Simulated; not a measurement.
# CuS (model structure) sheet: optical absorption

A sheet has no bulk dielectric constant, so the results for CuS (model structure) are given per area. The cell was made here by substitution or stacking, whether or not such a phase is known.

Program: an electronic-structure code. Level of theory: DFT, PBE, plane-wave PAW, default files, scalar-relativistic, independent-particle optical response without local fields. Results are calculated unless marked as measured.

## (1) Set-up

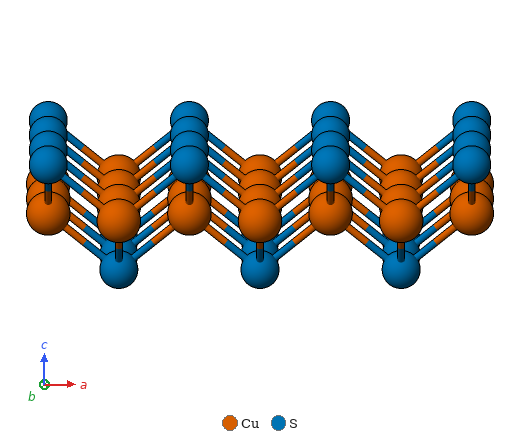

The cell as given, nearly edge on (copper orange, sulfur blue). 3×3×1 cells are drawn. Some periodic images of atoms are drawn too.

The cell holds 4 atoms: 2 Cu and 2 S. Cell: a = 3.572 Å, b = 3.572 Å, c = 29.503 Å, α = 90.0°, β = 90.0°, γ = 90.0°. All Se replaced by S in a single layer of CuSe. Vacuum lies along c. The height across the vacuum is the one that the program set for its solve, not the one typed.

Structure file:

```cif
data_structure
_symmetry_space_group_name_H-M 'P 1'
_symmetry_Int_Tables_number 1
_cell_length_a 3.5724
_cell_length_b 3.5724
_cell_length_c 29.5030
_cell_angle_alpha 90.000
_cell_angle_beta 90.000
_cell_angle_gamma 90.000
_cell_volume 376.51
loop_
_atom_site_label
_atom_site_type_symbol
_atom_site_fract_x
_atom_site_fract_y
_atom_site_fract_z
_atom_site_occupancy
Cu1 Cu 0.50000 0.00000 0.32222 1
Cu2 Cu 0.00000 0.50000 0.32222 1
S3 S 0.00000 0.00000 0.37055 1
S4 S 0.50000 0.50000 0.27389 1
```

## (2) Relaxation

The structure was built or cut out here, so it is relaxed before any spectrum is computed.

This step: DFT, PBE, plane-wave PAW, default files, scalar-relativistic, relaxation.

Input file input.yaml:

```yaml
crystal:
  lattice:
    - [3.57237031, 0.0, 0.0]
    - [0.0, 3.57237031, 0.0]
    - [0.0, 0.0, 19.01288089]
  atoms:
    - { symbol: Cu, position: [0.5, 0.0, 0.5] }
    - { symbol: Cu, position: [0.0, 0.5, 0.5] }
    - { symbol: S, position: [0.0, 0.0, 0.57498802] }
    - { symbol: S, position: [0.5, 0.5, 0.42501198] }
  periodic: [true, true, false]
kpoints:
  mp_grid: { grid: [8, 8, 1] }
scf:
  occupations: { method: fermi_dirac, width: 0.05 }
hamiltonian:
  xc: pbe
  pseudopotentials: { kind: paw }
output:
  forces: true
  stress: true
relax:
  f_tol: 0.02
  max_steps: 50
  cell: {}
```

On the command line:

```sh
$ dft run input.yaml --threads 4 --pin off --max-ram 8192MiB --backend cpu --events-out ev --progress --plain --runs-dir out
```

Numbers of over 12 decimals in the logs are rounded to 6 here.

Log:

```text
Warning: crystal.periodic: the lattice vector that does not repeat stood 0.000° off the slab's normal, 19.013 Å along it as the deck builds it. The run solves the slab on a vector along the normal, 29.503 Å long, with every atom where it was (on the deck's vector they left 16.16 Å outside them, and the widest stretch free of ions among them is 1.43 Å). A fractional position that the run reports is one of the run's ce [...]
crystal.periodic: the lattice vector that does not repeat stood 0.000° off the slab's normal, 19.013 Å along it as the deck builds it. The run solves the slab on a vector along the normal, 29.503 Å long, with every atom where it was (on the deck's vector they left 16.16 Å outside them, and the widest stretch free of ions among them is 1.43 Å). A fractional position that the run reports is one of the run's cell, which [...]
Engine: dft, x86_64-unknown-linux-gnu
Pseudopotentials: kind: paw
Pseudopotential: Cu, paw, valence charge 19, recommended cutoff 420 eV (normal), Cu.paw
Pseudopotential: S, paw, valence charge 6, recommended cutoff 420 eV (normal), S.paw
Functional definition: PBE
  parameter kappa = 0.804
  parameter beta = 0.066725
  exchange = pbe_x(kappa = kappa, mu = beta*pi^2/3)
  correlation = pbe_c(beta = beta)
Crystal: 4 atoms, lattice volume = 376.512 Å³
Basis set: ecut = 420 eV, 7287 PW (Γ), exchange–correlation on 48×48×400 points (8 copies of the dense FFT grid, shifted against one another)
Bands: 30, of which v1, the nominal top of the filled ones, is band 25 counted from 1 (24 counted from 0)
Symmetry: 16 space group operations
Space group: P4/nmm (ITA 129), of the structure as read, at distance tolerance 7.2e-5 Å
k-points: 15 of 64
Non-local potential: Cu, projectors of the file, l = 0: 3, l = 1: 2, l = 2: 3, l = 3: 1
Non-local potential: S, projectors of the file, l = 0: 2, l = 1: 2, l = 2: 2
PAW form: soft (Blöchl's): semilocal exchange-correlation on the pseudo side does not see the compensation charge
PAW one-centre angular grid: Cu, 590 points (default); XC on 64 Gauss nodes
PAW one-centre angular grid: S, 110 points (default); XC on 64 Gauss nodes
Initial density: superposition of atomic densities (neutral atoms: chi_scale 0, normalization atom), corrected by the library's trained network
Initial wavefunctions: pseudopotential atomic-orbital guess
Functional: x = pbe(κ = 0.804, μ = 0.219515), c = pbe(β = 0.066725)
SCF iter   1: F=—  HF=-15054.460465 eV  |F-HF|=—  |Δ(HF+E_count)|=         —  Δρ=1.62e-3  dr2=1.78e-2  ethr=1.77e-3  ⟨swp⟩=15.2  Hψ=3367  notcnv=0
preconditioner: auto → LDOS  [insulator: Δε(μ)=0.138 eV  Ē_g=8.854 eV  σ=0.050 eV  W_gap=0.60  n_scr=46 (ndim 8)  ℏωp=11.2 eV  f_vac=0.793  D(μ)=3.56/eV (n_scr^D=12)  ε∞_Penn≈2.6  β→1.0]
SCF iter   2: F=—  HF=-15054.461442 eV  |F-HF|=—  |Δ(HF+E_count)|=   9.77e-4  Δρ=1.53e-3  dr2=6.47e-3  ethr=3.56e-5  ⟨swp⟩=3.9  Hψ=1359  notcnv=0
SCF iter   3: F=—  HF=-15054.460297 eV  |F-HF|=—  |Δ(HF+E_count)|=   1.14e-3  Δρ=5.05e-4  dr2=1.27e-3  ethr=1.29e-5  ⟨swp⟩=3.2  Hψ=1107  notcnv=0
SCF iter   4: F=—  HF=-15054.460164 eV  |F-HF|=—  |Δ(HF+E_count)|=   1.33e-4  Δρ=4.61e-4  dr2=8.24e-4  ethr=2.53e-6  ⟨swp⟩=2.3  Hψ=850  notcnv=0
SCF iter   5: F=—  HF=-15054.460106 eV  |F-HF|=—  |Δ(HF+E_count)|=   5.81e-5  Δρ=3.71e-4  dr2=4.16e-4  ethr=1.65e-6  ⟨swp⟩=1.9  Hψ=661  notcnv=0
SCF iter   6: F=—  HF=-15054.460078 eV  |F-HF|=—  |Δ(HF+E_count)|=   2.81e-5  Δρ=1.59e-4  dr2=7.13e-5  ethr=8.32e-7  ⟨swp⟩=2.4  Hψ=652  notcnv=0
SCF iter   7: F=—  HF=-15054.460156 eV  |F-HF|=—  |Δ(HF+E_count)|=   7.80e-5  Δρ=2.19e-5  dr2=3.20e-6  ethr=1.43e-7  ⟨swp⟩=3.1  Hψ=934  notcnv=0
SCF iter   8: F=—  HF=-15054.460160 eV  |F-HF|=—  |Δ(HF+E_count)|=   4.14e-6  Δρ=1.53e-5  dr2=6.77e-7  ethr=6.41e-9  ⟨swp⟩=3.0  Hψ=867  notcnv=0
SCF iter   9: F=-15054.460161 eV  HF=-15054.460161 eV  |F-HF|=1.72e-8  |Δ(HF+E_count)|=   6.60e-7  Δρ=1.57e-6  dr2=5.88e-9  ethr=2.00e-10  ⟨swp⟩=5.1  Hψ=2466  notcnv=0
SCF 1 converged in 9 iterations: F = -15054.460161 eV  dr2 = 5.88e-9
  greatest PAW one-centre occupation: 1.000 electrons in one spin orbital (limit 2), on the Cu atom at site 1 (counted from 0), in its partial waves of l = 0
relax step   1: F+E_penalty+E_count = -15054.46016087 eV  Δ(F+E_penalty+E_count) = +0.000e0 eV  max|allowed force component| = 4.588e-1 eV/Å  Δτ_max = 0.0000 Å  P = +3.190 N/m  Ω = 376.512 Å³  fix = [c, alpha, beta]  reactions: c +0.000 N/m  (9 SCF iters, dr2 threshold 1.00e-7 eV, accepted)
Crystal: 4 atoms, lattice volume = 384.909 Å³
Basis set: ecut = 420 eV, 7475 PW (Γ), exchange–correlation on 48×48×400 points (8 copies of the dense FFT grid, shifted against one another)
Initial density: handed on by an earlier stage of this run
Initial wavefunctions: those handed on with the density
iter 1 solved again at ethr=4.63e-5 eV; its pass at ethr=3.10e-3 eV (dr2=2.31e-2 eV) is discarded
SCF iter   1: F=—  HF=-15054.508526 eV  |F-HF|=—  |Δ(HF+E_count)|=         —  Δρ=2.81e-3  dr2=2.35e-2  ethr=4.63e-5  ⟨swp⟩=2.1  Hψ=2747  notcnv=0
preconditioner: auto → LDOS  [metal: Δε(μ)=0.059 eV  Ē_g=8.796 eV  σ=0.050 eV  W_gap=0.28  n_scr=54 (ndim 8)  ℏωp=11.0 eV  f_vac=0.795  D(μ)=5.37/eV (n_scr^D=14)  β→1.0]
SCF iter   2: F=—  HF=-15054.505158 eV  |F-HF|=—  |Δ(HF+E_count)|=   3.37e-3  Δρ=8.99e-4  dr2=8.64e-3  ethr=4.63e-5  ⟨swp⟩=2.4  Hψ=745  notcnv=0
SCF iter   3: F=—  HF=-15054.505494 eV  |F-HF|=—  |Δ(HF+E_count)|=   3.35e-4  Δρ=1.82e-3  dr2=1.01e-2  ethr=1.73e-5  ⟨swp⟩=3.7  Hψ=1138  notcnv=0
SCF iter   4: F=—  HF=-15054.503839 eV  |F-HF|=—  |Δ(HF+E_count)|=   1.65e-3  Δρ=5.58e-4  dr2=1.30e-3  ethr=1.73e-5  ⟨swp⟩=2.4  Hψ=654  notcnv=0
SCF iter   5: F=—  HF=-15054.504575 eV  |F-HF|=—  |Δ(HF+E_count)|=   7.36e-4  Δρ=2.11e-4  dr2=1.83e-4  ethr=2.60e-6  ⟨swp⟩=2.1  Hψ=676  notcnv=0
SCF iter   6: F=—  HF=-15054.504674 eV  |F-HF|=—  |Δ(HF+E_count)|=   9.85e-5  Δρ=5.96e-5  dr2=1.14e-5  ethr=3.65e-7  ⟨swp⟩=2.5  Hψ=750  notcnv=0
SCF iter   7: F=—  HF=-15054.504678 eV  |F-HF|=—  |Δ(HF+E_count)|=   4.27e-6  Δρ=1.12e-5  dr2=5.13e-7  ethr=2.27e-8  ⟨swp⟩=2.7  Hψ=827  notcnv=0
SCF iter   8: F=-15054.504679 eV  HF=-15054.504679 eV  |F-HF|=7.47e-9  |Δ(HF+E_count)|=   4.68e-7  Δρ=4.37e-6  dr2=6.85e-8  ethr=8.00e-10  ⟨swp⟩=6.2  Hψ=2098  notcnv=0
SCF 2 converged in 8 iterations: F = -15054.504679 eV  dr2 = 6.85e-8
[...]
SCF iter   4: F=—  HF=-15054.570019 eV  |F-HF|=—  |Δ(HF+E_count)|=   2.01e-2  Δρ=1.58e-3  dr2=1.07e-2  ethr=1.35e-4  ⟨swp⟩=2.1  Hψ=834  notcnv=0
SCF iter   5: F=—  HF=-15054.573574 eV  |F-HF|=—  |Δ(HF+E_count)|=   3.55e-3  Δρ=7.77e-4  dr2=2.31e-3  ethr=2.14e-5  ⟨swp⟩=2.5  Hψ=702  notcnv=0
SCF iter   6: F=—  HF=-15054.573606 eV  |F-HF|=—  |Δ(HF+E_count)|=   3.25e-5  Δρ=9.97e-5  dr2=2.70e-5  ethr=4.63e-6  ⟨swp⟩=2.6  Hψ=759  notcnv=0
SCF iter   7: F=—  HF=-15054.573585 eV  |F-HF|=—  |Δ(HF+E_count)|=   2.13e-5  Δρ=4.11e-5  dr2=8.57e-6  ethr=5.40e-8  ⟨swp⟩=3.3  Hψ=1073  notcnv=0
SCF iter   8: F=—  HF=-15054.573585 eV  |F-HF|=—  |Δ(HF+E_count)|=   3.84e-7  Δρ=8.68e-6  dr2=4.03e-7  ethr=1.71e-8  ⟨swp⟩=2.7  Hψ=773  notcnv=0
SCF iter   9: F=-15054.573585 eV  HF=-15054.573585 eV  |F-HF|=2.20e-8  |Δ(HF+E_count)|=   2.67e-7  Δρ=1.95e-6  dr2=2.57e-8  ethr=8.00e-10  ⟨swp⟩=6.0  Hψ=1994  notcnv=0
SCF 3 converged in 9 iterations: F = -15054.573585 eV  dr2 = 2.57e-8
relax step   3: F+E_penalty+E_count = -15054.57358544 eV  Δ(F+E_penalty+E_count) = -6.891e-2 eV  max|allowed force component| = 3.289e-1 eV/Å  Δτ_max = 0.0465 Å  P = +0.325 N/m  Ω = 410.420 Å³  energy of the carried Pulay correction = -2.024e-3 eV  fix = [c, alpha, beta]  reactions: c +0.000 N/m  (9 SCF iters, dr2 threshold 4.00e-7 eV, accepted)
[...]
relax step   4: F+E_penalty+E_count = -15054.61118331 eV  Δ(F+E_penalty+E_count) = -3.760e-2 eV  max|allowed force component| = 2.416e-1 eV/Å  Δτ_max = 0.1284 Å  P = -1.195 N/m  Ω = 450.623 Å³  energy of the carried Pulay correction = -4.210e-3 eV  fix = [c, alpha, beta]  reactions: c -0.000 N/m  (8 SCF iters, dr2 threshold 4.00e-7 eV, accepted)
[...]
relax step   5: F+E_penalty+E_count = -15054.62396484 eV  Δ(F+E_penalty+E_count) = -1.278e-2 eV  max|allowed force component| = 1.153e-1 eV/Å  Δτ_max = 0.0189 Å  P = -0.285 N/m  Ω = 438.557 Å³  energy of the carried Pulay correction = -3.576e-3 eV  fix = [c, alpha, beta]  reactions: c -0.000 N/m  (7 SCF iters, dr2 threshold 4.00e-7 eV, accepted)
[...]
relax step   6: F+E_penalty+E_count = -15054.62546604 eV  Δ(F+E_penalty+E_count) = -1.501e-3 eV  max|allowed force component| = 9.231e-3 eV/Å  Δτ_max = 0.0158 Å  P = +0.028 N/m  Ω = 439.109 Å³  energy of the carried Pulay correction = -3.606e-3 eV  fix = [c, alpha, beta]  reactions: c +0.000 N/m  (7 SCF iters, dr2 threshold 4.00e-7 eV, accepted)
[...]
relax step   7: F+E_penalty+E_count = -15054.63224238 eV  Δ(F+E_penalty+E_count) = -6.776e-3 eV  max|allowed force component| = 7.050e-3 eV/Å  Δτ_max = 0.0000 Å  P = +0.148 N/m  Ω = 439.109 Å³  fix = [c, alpha, beta]  reactions: c +0.000 N/m  stress off target by 1.48e-1 N/m on what of the cell is left free  SCF on the basis re-selected at this cell (its energy is not comparable with the rows above)  (9 SCF iters)
[...]
relax step   8: F+E_penalty+E_count = -15054.63253728 eV  Δ(F+E_penalty+E_count) = -2.949e-4 eV  max|allowed force component| = 9.063e-4 eV/Å  Δτ_max = 0.0064 Å  P = +0.033 N/m  Ω = 441.585 Å³  energy of the carried Pulay correction = -1.256e-4 eV  fix = [c, alpha, beta]  reactions: c +0.000 N/m  (7 SCF iters, dr2 threshold 3.30e-8 eV, accepted)
iter 1 solved again at ethr=2.32e-6 eV; its pass at ethr=3.10e-3 eV (dr2=1.16e-3 eV) is discarded
SCF iter   1: F=—  HF=-15054.630716 eV  |F-HF|=—  |Δ(HF+E_count)|=         —  Δρ=5.79e-5  dr2=3.46e-7  ethr=2.32e-6  ⟨swp⟩=4.1  Hψ=4560  notcnv=0
eigensolver tolerance schedule: the retry pair's looser diagonalisation over-reported the residual by 3351.35 of it (diagonalisation noise at an unbounded share of the residual, at the tolerance the schedule requests for it); recorded, not acted on — ethr = c·dr2/N_el stays at c = 1.0e-1
preconditioner: auto → LDOS  [metal: Δε(μ)=0.032 eV  Ē_g=8.609 eV  σ=0.050 eV  W_gap=0.16  n_scr=52 (ndim 8)  ℏωp=10.3 eV  f_vac=0.809  D(μ)=4.43/eV (n_scr^D=12)  β→1.0]
SCF iter   2: F=—  HF=-15054.632657 eV  |F-HF|=—  |Δ(HF+E_count)|=   1.94e-3  Δρ=1.27e-5  dr2=4.00e-7  ethr=6.93e-10  ⟨swp⟩=5.0  Hψ=1749  notcnv=0
SCF iter   3: F=—  HF=-15054.632656 eV  |F-HF|=—  |Δ(HF+E_count)|=   8.95e-7  Δρ=2.93e-6  dr2=4.16e-8  ethr=6.93e-10  ⟨swp⟩=2.7  Hψ=915  notcnv=0
SCF iter   4: F=—  HF=-15054.632657 eV  |F-HF|=—  |Δ(HF+E_count)|=   2.95e-7  Δρ=4.56e-6  dr2=6.07e-8  ethr=8.33e-11  ⟨swp⟩=2.8  Hψ=991  notcnv=0
SCF iter   5: F=—  HF=-15054.632657 eV  |F-HF|=—  |Δ(HF+E_count)|=   1.02e-8  Δρ=2.75e-6  dr2=2.34e-8  ethr=8.33e-11  ⟨swp⟩=2.0  Hψ=664  notcnv=0
SCF iter   6: F=—  HF=-15054.632656 eV  |F-HF|=—  |Δ(HF+E_count)|=   5.25e-7  Δρ=7.21e-7  dr2=1.76e-9  ethr=4.68e-11  ⟨swp⟩=2.5  Hψ=735  notcnv=0
SCF iter   7: F=—  HF=-15054.632657 eV  |F-HF|=—  |Δ(HF+E_count)|=   5.07e-7  Δρ=1.67e-7  dr2=8.27e-11  ethr=3.52e-12  ⟨swp⟩=2.6  Hψ=765  notcnv=0
SCF iter   8: F=-15054.632657 eV  HF=-15054.632657 eV  |F-HF|=1.28e-8  |Δ(HF+E_count)|=   1.31e-7  Δρ=3.51e-8  dr2=3.34e-12  ethr=1.00e-12  ⟨swp⟩=9.5  Hψ=2935  notcnv=0
SCF 9 converged in 8 iterations: F = -15054.632657 eV  dr2 = 3.34e-12
relax step   9: F+E_penalty+E_count = -15054.63265670 eV  Δ(F+E_penalty+E_count) = -1.194e-4 eV  max|allowed force component| = 8.692e-4 eV/Å  Δτ_max = 0.0000 Å  P = +0.031 N/m  Ω = 441.585 Å³  fix = [c, alpha, beta]  reactions: c +0.000 N/m  stress off target by 3.06e-2 N/m on what of the cell is left free  SCF on the basis re-selected at this cell (its energy is not comparable with the rows above)  (8 SCF iters)
basis re-selected at this cell: Δ(F+E_penalty+E_count) = -1.194e-4 eV, ΔP = -0.002 N/m vs the last step (what re-selecting the basis moved, of the pressure what is left beyond the Pulay correction that the steps carried, after the strain that the cell walked since its last selection, with what the two solves' SCF thresholds leave and, on support functions, any second-order correction that the steps lacked; it is no m [...]
SCF converged after 8 iterations
Free energy (F): -15054.632657 eV
Harris-Foulkes:  -15054.632657 eV  (|F-HF|=1.28e-8)
Internal energy: -15054.596239 eV  (E = F + TS)
E sigma→0 (E₀):  -15054.614448 eV
Entropy (-TS):   -0.036418 eV (-9.105 meV/atom)
Fermi energy:    -5.780939 eV
--- Per-component energies (eV) ---
  E_band       = -1715.217834
  E_kinetic    = 808.390806
  E_local      = -108755.754019  (includes V_loc(G=0)·N_el)
  E_nonlocal   = 837.866862
  E_hartree    = 53354.217428
  E_xc         = -370.891233
  E_vxc        = -402.697765  (∫ρ·V_xc dr)
  E_paw        = -4525.394863  (= ΣΔE_a)
  E_vpaw       = -911.459143  (= ΣTr[D̂ρ^β])
  E_aug_tail   = 0.000573  (compensation charges beyond the density's cutoff)
  E_ewald      = 43596.968206
  E_smearing   = -0.036418  (= −TS)
  E_closure    = -0.000000  (closes the sum)
  Σ components = -15054.632657   (vs F -15054.632657, Δ=0.00e0)
--- Forces (eV/Å), atoms counted from 1 ---
  atom   1  Cu     0.00000000     0.00000000    -0.00000000
  atom   2  Cu    -0.00000000    -0.00000000     0.00000000
  atom   3  S      0.00000000     0.00000000     0.00086921
  atom   4  S     -0.00000000    -0.00000000    -0.00086921
  max |Σ_I F_I| component: 8.33e-17 eV/Å
--- 2D stress c σ (N/m, compression-positive) ---
        0.030559      -0.000000      -0.000000
       -0.000000       0.030559      -0.000000
       -0.000000      -0.000000       0.000000
  P = ½ c Tr σ = 0.0306 N/m
--- Relaxed structure (7 steps of the walk, 7 accepted, 2 SCFs on fresh bases) ---
  F+E_penalty+E_count = -15054.63265670 eV   max|allowed force component| = 8.692e-4 eV/Å   (the final SCF, on the basis selected at the relaxed cell)
  cell:  # Å, volume = 441.5847 Å³
    - [3.868782, 0, 0]
    - [0, 3.868782, 0]
    - [0, 0, 29.502953]
  atoms:
    - { symbol: Cu, position: [0.500000, 0, 0.322220] }
    - { symbol: Cu, position: [0, 0.500000, 0.322220] }
    - { symbol: S, position: [0, 0, 0.364472] }
    - { symbol: S, position: [0.500000, 0.500000, 0.279968] }
```

Run time: 17 s. Hardware: 4 threads of Intel Xeon 6975P-C (Granite Rapids), shared host; peak memory 0.86 GiB; 64 s of CPU time.

With the open boundary the program solves in a cell lengthened to 29.5 Å along the normal; volumes below are of that cell.

Relaxation path:

| step | energy less that of the first step (eV) | largest force component (eV/Å) | volume (Å³) |
| --- | --- | --- | --- |
| 1 | 0.0000 | 0.4588 | 376.51 |
| 2 | -0.0445 | 0.1713 | 384.91 |
| 3 | -0.1134 | 0.3289 | 410.42 |
| 4 | -0.1510 | 0.2416 | 450.62 |
| 5 | -0.1638 | 0.1153 | 438.56 |
| 6 | -0.1653 | 0.0092 | 439.11 |
| 7* | -0.1721 | 0.0070 | 439.11 |
| 8 | -0.1724 | 0.0009 | 441.58 |
| 9* | -0.1725 | 0.0009 | 441.58 |

Relaxation steps marked * repeat the geometry before them on a plane-wave basis chosen anew for their cell, so energy and pressure can jump there.

The run keeps the 16 symmetry operations that it works with, so distortions that break them were not tested.

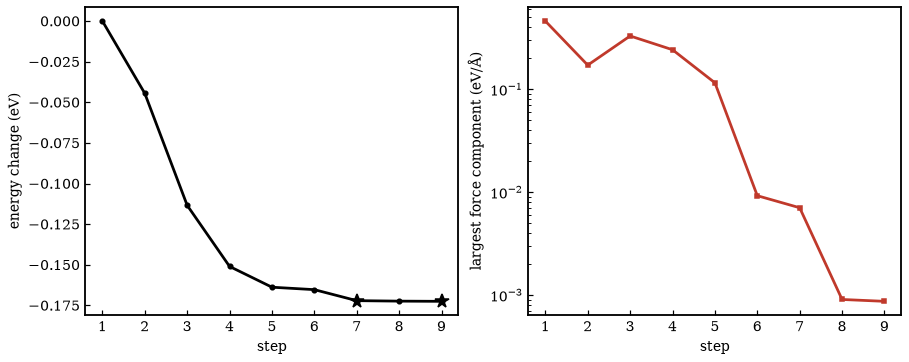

Energy and largest force along the relaxation. Stars mark steps on a basis chosen anew.

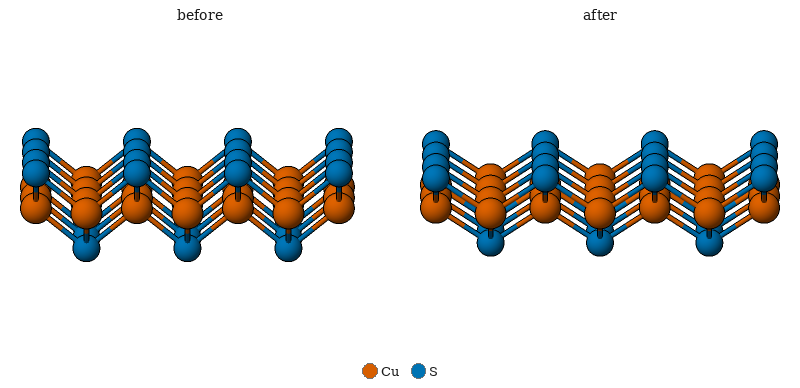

The structure before and after the relaxation, drawn at the same scale.

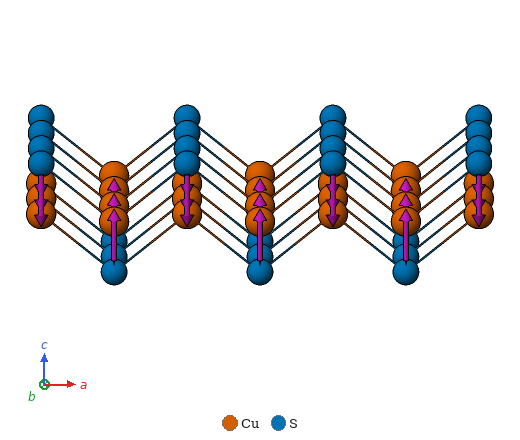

Displacements in the relaxation, exaggerated, measured against the changing cell; the longest in the cell stands for 0.18 Å. 3×3×1 cells are drawn. Some periodic images of atoms are drawn too.

| cell as run | before | after | change |
| --- | --- | --- | --- |
| a (Å) | 3.572 | 3.869 | +8.3 % |
| b (Å) | 3.572 | 3.869 | +8.3 % |

The atoms that moved most (Å, along periodic axes as changes of fractional coordinates times the final cell, across vacuum about the mean position):

| atom | dx | dy | dz | length |
| --- | --- | --- | --- | --- |
| S3 | 0.000 | 0.000 | -0.179 | 0.179 |
| S4 | 0.000 | 0.000 | 0.179 | 0.179 |

Final coordinates:

```xyz
4
Lattice="3.8688 0.0000 0.0000 0.0000 3.8688 0.0000 0.0000 0.0000 29.5030" Properties=species:S:1:pos:R:3
Cu    1.9344    0.0000    9.5064
Cu    0.0000    1.9344    9.5064
S     0.0000    0.0000   10.7530
S     1.9344    1.9344    8.2599
```

The relaxation ends with a largest force component of 8.7e-4 eV/Å.

[end of part 1 of 2]

[Logs are printed without paths, hosts, clocks, repeated set-up lines and the standing remarks that a program may print on its own settings, such as how far it seeks lower states.]

[Hosts, paths, dates, database ids (printed as entryN), source tags and the programs' standing remarks are cut or masked in the printed files.]
